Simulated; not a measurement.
**Ni: single-point calculation (part 1 of 2)**

Ni (Fm-3m, 1 atom in the cell), computed with DFT HSE06, scalar-relativistic, plane waves, PAW, spin-polarised (unnamed code).

The structure derives from an entry of the Crystallography Open Database. Figures and captions count atoms from 1; the log counts them from 0 in places.

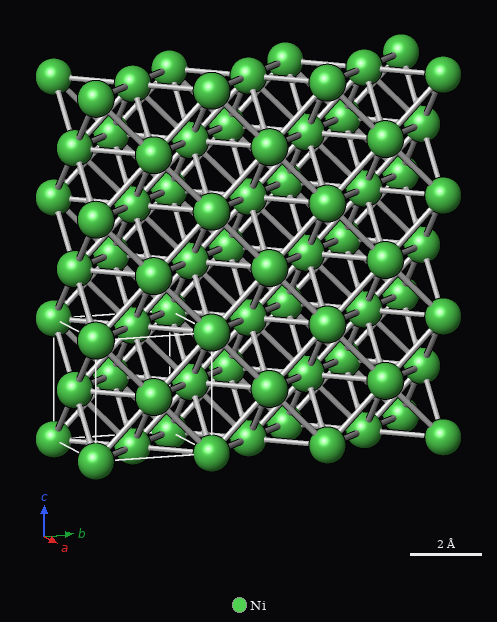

Figure 1. The input geometry (ball-and-stick view of the cell 4 times as large as that of the calculation, set on its symmetry axes, repeated 1 × 3 × 3, seen slightly off an axis).

## The input
```yaml
crystal:
  lattice:
    - [0.0, 1.7592378168, 1.7592378168]
    - [1.7592378168, 0.0, 1.7592378168]
    - [1.7592378168, 1.7592378168, 0.0]
  atoms:
    - { symbol: Ni, position: [0.0, 0.0, 0.0], spin: 0.75 }
basis:
  ecutwfc: 420
kpoints:
  mp_grid: { grid: [12, 12, 12] }
  band_path:
    path:
      - [[0.0, 0.0, 0.0], [0.5, 0.0, 0.5], [0.625, 0.25, 0.625]]
      - [[0.375, 0.375, 0.75], [0.0, 0.0, 0.0], [0.5, 0.5, 0.5], [0.5, 0.25, 0.75], [0.5, 0.0, 0.5]]
    npoints: 4
hamiltonian:
  xc: hse06
scf:
  occupations: { method: gaussian, width: 0.1 }
output:
  forces: true
  stress: true
  eigenvalues: true
  populations: true
  dos: { projected: true, de: 0.02 }
  bader: false
  write_density: true
  write_potential: true
  elf: true
  volumetric_format: npy
magnetization:
  spin_polarized: true
```

Run on 1 thread of an Arm (aarch64) CPU, shared host.

Launch command:
```bash
dft run input.yaml --threads 1 --pin off --max-ram 2560MiB --backend cpu --events-out ev --progress --plain --runs-dir out
```

## What the program printed
```
Warning: output.stress: scf.convergence.dr2_threshold = 1e-7 eV (the SCF's general default) is looser than the 1e-10 eV advised for a printed stress (1e-10 eV for each atom of the cell: 1). What an SCF threshold leaves in a stress goes as its square root, and in the free energy as the threshold itself, and one threshold admits the most on a small cell: of the crystals measured, under no hybrid functional and no lock of the moments, on runs that ended without the residual-converged pass, on stresses that held no estimate of that error, the worst erred by over 100 MPa in a component at 1e-7 eV an atom and by under 5 at 1e-10. Set scf.convergence.dr2_threshold to 1e-10 eV or tighter. The threshold is an SCF's pass mark: one that does not reach it within its budget of iterations ends unconverged, or closes short of it on a stop that the run arms, and scf.convergence.dr2_threshold's page says what that costs each kind of run
Warning: output.stress: scf.exx.energy_threshold = 1e-6 eV is looser than the 1e-8 eV advised for a stress under a hybrid functional (1e-8 eV for each atom of the cell: 1). Every SCF of the exchange loop can meet its threshold on dr2 while the loop round them stops early: no threshold on dr2 bounds what that leaves in the stress. Set scf.exx.energy_threshold to 1e-8 eV or tighter. The threshold is the loop's pass mark: a loop that does not reach it within its budget of cycles ends unconverged, and scf.exx.energy_threshold's page has the law
Engine: dft, aarch64-unknown-linux-gnu
Pseudopotentials: kind: paw
Pseudopotential: Ni, paw, valence charge 18, recommended cutoff 420 eV (normal), Ni.paw
Functional definition: HSE06
  parameter a = 0.25
  parameter omega = 0.11/bohr
  exchange = pbe_x - a*pbe_x_sr(omega) + a*exact_x_sr(omega)
  correlation = pbe_c
Crystal: 1 atoms, lattice volume = 10.889 Å³
Basis set: ecut = 420 eV, 181 PW (Γ), exchange–correlation on 36×36×36 points (8 copies of the dense FFT grid, shifted against one another)
Bands: 14, of which v1, the nominal top of the filled ones, is band 9 counted from 1 (8 counted from 0)
Symmetry: 48 space group operations
Space group: Fm-3m (ITA 225), of the structure as read, at distance tolerance 2.2e-5 Å
Magnetic group: BNS 225.116 (UNI 1618), of the structure as read, at distance tolerance 2.2e-5 Å
k-points: 72 of 1728
Non-local potential: Ni, projectors of the file, l = 0: 3, l = 1: 2, l = 2: 3, l = 3: 1
PAW form: soft (Blöchl's): semilocal exchange-correlation on the pseudo side does not see the compensation charge
PAW frozen core: Ni, regenerated for the run's functional, and the local potential with it (the file was generated under x = pbe(κ = 0.804, μ = 0.2195149727645171), c = pbe(β = 0.06672455060314922))
PAW one-centre angular grid: Ni, 590 points (default); XC on 96 Gauss nodes
Initial density: superposition of atomic densities (chi_scale 0.1, normalization cell)
Starting moments: Σ|m| = 0.75 μB on 1 of 1 site
Initial wavefunctions: pseudopotential atomic-orbital guess
Functional: x = pbe(κ = 0.804, μ = 0.2195149727645171), c = pbe(β = 0.06672455060314922), warm-up for x = pbe(κ = 0.804, μ = 0.2195149727645171) + 0.25 (exact − pbe) at short range (hse, ω = 0.20786987370883472 Å⁻¹), c = pbe(β = 0.06672455060314922); HSE06 as pw.x's `hse` composes it (authors' and Libxc's form: `xc: wpbeh`)
iter 1 solved again at ethr=2.12e-4 eV; its pass at ethr=1.00e-1 eV (dr2=3.82e-2 eV) is discarded
SCF iter   1: F=—  HF=-5839.704618 eV  |F-HF|=—  |Δ(HF+E_count)|=         —  Δρ=2.29e-2 (↑2.29e-2 ↓1.57e-2)  dr2=4.18e-2  dr2_m=1.20e-2  M=0.659 μB ∫|m|=0.689 μB  β_m=0.30  ethr=2.12e-4  ⟨swp⟩=4.1  Hψ=12081  notcnv=0
preconditioner: auto → none  [metal: Δε(μ)=0.027 eV  Ē_g=16.737 eV  σ=0.100 eV  W_gap=0.15  n_scr=0 (ndim 8)  ℏωp=35.6 eV  f_vac=0.000  D(μ)=2.18/eV (n_scr^D=50)]
iter 2 solved again at ethr=1.43e-5 eV; its pass at ethr=2.12e-4 eV (dr2=2.58e-3 eV) is discarded
SCF iter   2: F=—  HF=-5839.711310 eV  |F-HF|=—  |Δ(HF+E_count)|=   6.69e-3  Δρ=1.42e-2 (↑1.05e-2 ↓1.42e-2)  dr2=2.60e-3  dr2_m=1.10e-2  M=0.672 μB ∫|m|=0.712 μB  β_m=1.00  ethr=1.43e-5  ⟨swp⟩=2.0  Hψ=7654  notcnv=0
SCF iter   3: F=—  HF=-5839.714823 eV  |F-HF|=—  |Δ(HF+E_count)|=   3.51e-3  Δρ=8.65e-3 (↑8.65e-3 ↓6.26e-3)  dr2=5.73e-3  dr2_m=8.34e-4  M=0.662 μB ∫|m|=0.735 μB  β_m=1.00  ethr=1.43e-5  ⟨swp⟩=3.2  Hψ=4744  notcnv=0
SCF iter   4: F=—  HF=-5839.718742 eV  |F-HF|=—  |Δ(HF+E_count)|=   3.92e-3  Δρ=2.22e-3 (↑2.22e-3 ↓1.39e-3)  dr2=7.61e-5  dr2_m=3.01e-4  M=0.666 μB ∫|m|=0.747 μB  β_m=1.00  ethr=1.43e-5  ⟨swp⟩=3.0  Hψ=4862  notcnv=0
SCF iter   5: F=—  HF=-5839.720824 eV  |F-HF|=—  |Δ(HF+E_count)|=   2.08e-3  Δρ=1.94e-3 (↑1.94e-3 ↓1.11e-3)  dr2=8.89e-5  dr2_m=1.95e-4  M=0.671 μB ∫|m|=0.756 μB  β_m=1.00  ethr=4.23e-7  ⟨swp⟩=3.0  Hψ=4421  notcnv=0
SCF iter   6: F=—  HF=-5839.722296 eV  |F-HF|=—  |Δ(HF+E_count)|=   1.47e-3  Δρ=1.19e-3 (↑1.19e-3 ↓1.02e-3)  dr2=1.14e-5  dr2_m=1.10e-4  M=0.676 μB ∫|m|=0.763 μB  β_m=1.00  ethr=4.23e-7  ⟨swp⟩=3.0  Hψ=3551  notcnv=0  defer=1
SCF iter   7: F=—  HF=-5839.723309 eV  |F-HF|=—  |Δ(HF+E_count)|=   1.01e-3  Δρ=8.84e-4 (↑8.46e-4 ↓8.84e-4)  dr2=3.23e-6  dr2_m=6.84e-5  M=0.680 μB ∫|m|=0.768 μB  β_m=1.00  ethr=6.33e-8  ⟨swp⟩=3.4  Hψ=4199  notcnv=0
SCF iter   8: F=—  HF=-5839.723985 eV  |F-HF|=—  |Δ(HF+E_count)|=   6.75e-4  Δρ=7.04e-4 (↑5.95e-4 ↓7.04e-4)  dr2=8.03e-7  dr2_m=4.15e-5  M=0.683 μB ∫|m|=0.773 μB  β_m=1.00  ethr=1.79e-8  ⟨swp⟩=3.9  Hψ=4863  notcnv=0
SCF iter   9: F=—  HF=-5839.724432 eV  |F-HF|=—  |Δ(HF+E_count)|=   4.48e-4  Δρ=5.73e-4 (↑4.49e-4 ↓5.73e-4)  dr2=8.66e-7  dr2_m=2.60e-5  M=0.685 μB ∫|m|=0.776 μB  β_m=0.30  ethr=4.46e-9  ⟨swp⟩=4.0  Hψ=5239  notcnv=0
Mixer restart at iter 9: flushing history
spin-set hold released at iteration 9 (site moments contracting): the magnetisation degrees of freedom join the quasi-Newton model from the next iteration; the mixer history was flushed
SCF iter  10: F=—  HF=-5839.724803 eV  |F-HF|=—  |Δ(HF+E_count)|=   3.71e-4  Δρ=7.84e-4 (↑6.80e-4 ↓7.84e-4)  dr2=6.96e-7  dr2_m=5.30e-5  M=0.687 μB ∫|m|=0.778 μB  β_m=0.51  ethr=4.46e-9  ⟨swp⟩=4.0  Hψ=5123  notcnv=0
SCF iter  11: F=—  HF=-5839.725246 eV  |F-HF|=—  |Δ(HF+E_count)|=   4.43e-4  Δρ=7.68e-4 (↑5.83e-4 ↓7.68e-4)  dr2=1.98e-6  dr2_m=4.49e-5  M=0.692 μB ∫|m|=0.786 μB  β_m=0.82  ethr=3.86e-9  ⟨swp⟩=4.1  Hψ=6008  notcnv=0
SCF iter  12: F=—  HF=-5839.725276 eV  |F-HF|=—  |Δ(HF+E_count)|=   2.93e-5  Δρ=5.46e-4 (↑4.95e-4 ↓5.46e-4)  dr2=6.34e-5  dr2_m=1.29e-7  M=0.693 μB ∫|m|=0.789 μB  β_m=0.52  ethr=3.86e-9  ⟨swp⟩=4.1  Hψ=5659  notcnv=0
SCF iter  13: F=—  HF=-5839.725262 eV  |F-HF|=—  |Δ(HF+E_count)|=   1.37e-5  Δρ=8.17e-5 (↑2.37e-5 ↓8.17e-5)  dr2=2.13e-7  dr2_m=2.67e-7  M=0.693 μB ∫|m|=0.789 μB  β_m=0.55  ethr=3.86e-9  ⟨swp⟩=4.0  Hψ=5433  notcnv=0
SCF iter  14: F=—  HF=-5839.725262 eV  |F-HF|=—  |Δ(HF+E_count)|=   7.08e-8  Δρ=1.56e-5 (↑1.23e-5 ↓1.56e-5)  dr2=2.06e-9  dr2_m=1.56e-8  M=0.693 μB ∫|m|=0.789 μB  β_m=0.78  ethr=1.18e-9  ⟨swp⟩=2.5  Hψ=3719  notcnv=0
SCF iter  15: F=-5839.725262 eV  HF=-5839.725262 eV  |F-HF|=1.11e-10  |Δ(HF+E_count)|=   2.53e-8  Δρ=2.09e-6 (↑1.63e-6 ↓2.09e-6)  dr2=2.49e-10  dr2_m=1.93e-10  M=0.693 μB ∫|m|=0.789 μB  ethr=1.14e-11  ⟨swp⟩=4.0  Hψ=5189  notcnv=0
SCF 1 converged in 15 iterations: F = -5839.725262 eV  dr2 = 2.49e-10
  greatest PAW one-centre occupation: 1.001 electrons in one spin orbital (limit 2), on the Ni atom at site 0 (counted from 0), in its partial waves of l = 1
Initial density: handed on by an earlier stage of this run
Starting moments: Σ|m| = 0.75 μB on 1 of 1 site; this step starts from the density that it was given
Initial wavefunctions: those handed on with the density
Functional: x = pbe(κ = 0.804, μ = 0.2195149727645171) + 0.25 (exact − pbe) at short range (hse, ω = 0.20786987370883472 Å⁻¹), c = pbe(β = 0.06672455060314922); HSE06 as pw.x's `hse` composes it (authors' and Libxc's form: `xc: wpbeh`)
Exchange kernel: α = 0.2500, screened, ω = 0.2079 Å⁻¹, Wigner–Seitz truncation, v(0) = 1046.9263 eV·Å³, q-mesh 12×12×12, nearest image of the exchange supercell L = 29.86 Å, pair-density grid 12×12×12, without the augmentation charges, whose exchange is taken in its separable form by FFT convolution over the k-point mesh (sized by the pseudopotential files, 15×15×15 at the most), smooth part of the exact exchange by density-matrix convolution
Frozen-core exchange: fock
iter 1 solved again at ethr=9.58e-4 eV; its pass at ethr=1.00e-1 eV (dr2=1.72e-1 eV) is discarded
SCF iter   1: F=—  HF=-5837.591562 eV  |F-HF|=—  |Δ(HF+E_count)|=         —  Δρ=4.28e-2 (↑4.28e-2 ↓1.44e-2)  dr2=2.00e-1  dr2_m=3.09e-2  M=0.716 μB ∫|m|=0.913 μB  β_m=0.30  ethr=9.58e-4  ⟨swp⟩=2.2  Hψ=8097  notcnv=0
preconditioner: auto → none  [metal: Δε(μ)=0.040 eV  Ē_g=19.176 eV  σ=0.100 eV  W_gap=0.22  n_scr=0 (ndim 8)  ℏωp=35.6 eV  f_vac=0.000  D(μ)=0.70/eV (n_scr^D=8)]
SCF iter   2: F=—  HF=-5837.604115 eV  |F-HF|=—  |Δ(HF+E_count)|=   1.26e-2  Δρ=2.29e-2 (↑1.66e-2 ↓2.29e-2)  dr2=1.44e-2  dr2_m=3.68e-2  M=0.746 μB ∫|m|=0.962 μB  β_m=0.35  ethr=9.58e-4  ⟨swp⟩=2.8  Hψ=4279  notcnv=0
SCF iter   3: F=—  HF=-5837.617417 eV  |F-HF|=—  |Δ(HF+E_count)|=   1.33e-2  Δρ=1.78e-2 (↑1.78e-2 ↓1.41e-2)  dr2=1.24e-2  dr2_m=2.31e-2  M=0.747 μB ∫|m|=0.983 μB  β_m=0.33  ethr=1.05e-5  ⟨swp⟩=3.6  Hψ=5341  notcnv=0
SCF iter   4: F=—  HF=-5837.638769 eV  |F-HF|=—  |Δ(HF+E_count)|=   2.14e-2  Δρ=1.40e-2 (↑8.72e-3 ↓1.40e-2)  dr2=5.61e-3  dr2_m=1.24e-2  M=0.772 μB ∫|m|=1.039 μB  β_m=0.40  ethr=1.05e-5  ⟨swp⟩=3.2  Hψ=4205  notcnv=0
SCF iter   5: F=—  HF=-5837.653424 eV  |F-HF|=—  |Δ(HF+E_count)|=   1.47e-2  Δρ=8.39e-3 (↑3.99e-3 ↓8.39e-3)  dr2=1.93e-3  dr2_m=3.77e-3  M=0.805 μB ∫|m|=1.102 μB  β_m=0.66  ethr=6.83e-6  ⟨swp⟩=3.9  Hψ=5307  notcnv=0
SCF iter   6: F=—  HF=-5837.657105 eV  |F-HF|=—  |Δ(HF+E_count)|=   3.68e-3  Δρ=2.35e-3 (↑1.89e-3 ↓2.35e-3)  dr2=1.68e-4  dr2_m=4.37e-4  M=0.851 μB ∫|m|=1.171 μB  β_m=0.83  ethr=6.46e-6  ⟨swp⟩=3.9  Hψ=5294  notcnv=0
SCF iter   7: F=—  HF=-5837.657513 eV  |F-HF|=—  |Δ(HF+E_count)|=   4.08e-4  Δρ=8.77e-4 (↑6.97e-4 ↓8.77e-4)  dr2=1.08e-4  dr2_m=3.05e-5  M=0.881 μB ∫|m|=1.199 μB  β_m=0.92  ethr=1.31e-7  ⟨swp⟩=4.1  Hψ=5993  notcnv=0
SCF iter   8: F=-5837.657657 eV  HF=-5837.657665 eV  |F-HF|=7.73e-6  |Δ(HF+E_count)|=   1.52e-4  Δρ=3.95e-4 (↑3.95e-4 ↓1.13e-4)  dr2=1.02e-5  dr2_m=4.73e-6  M=0.887 μB ∫|m|=1.199 μB  ethr=1.31e-7  ⟨swp⟩=3.8  Hψ=4548  notcnv=0
SCF 2 stopped early in 8 iterations: F = -5837.657657 eV  dr2 = 1.02e-5
  greatest PAW one-centre occupation: 1.002 electrons in one spin orbital (limit 2), on the Ni atom at site 0 (counted from 0), in its partial waves of l = 1
hybrid outer 1: dexx = +2.045e-1 eV, tail = 7.34e-4 eV
Exchange kernel: α = 0.2500, screened, ω = 0.2079 Å⁻¹, Wigner–Seitz truncation, v(0) = 1046.9263 eV·Å³, q-mesh 12×12×12, nearest image of the exchange supercell L = 29.86 Å, pair-density grid 12×12×12, without the augmentation charges, whose exchange is taken in its separable form by FFT convolution over the k-point mesh (sized by the pseudopotential files, 15×15×15 at the most), smooth part of the exact exchange by density-matrix convolution
Frozen-core exchange: fock
```

Timing: the HSE06 single point behind this took 41 min (wall time) on one thread (processor not recorded). The unnamed code was a development build.
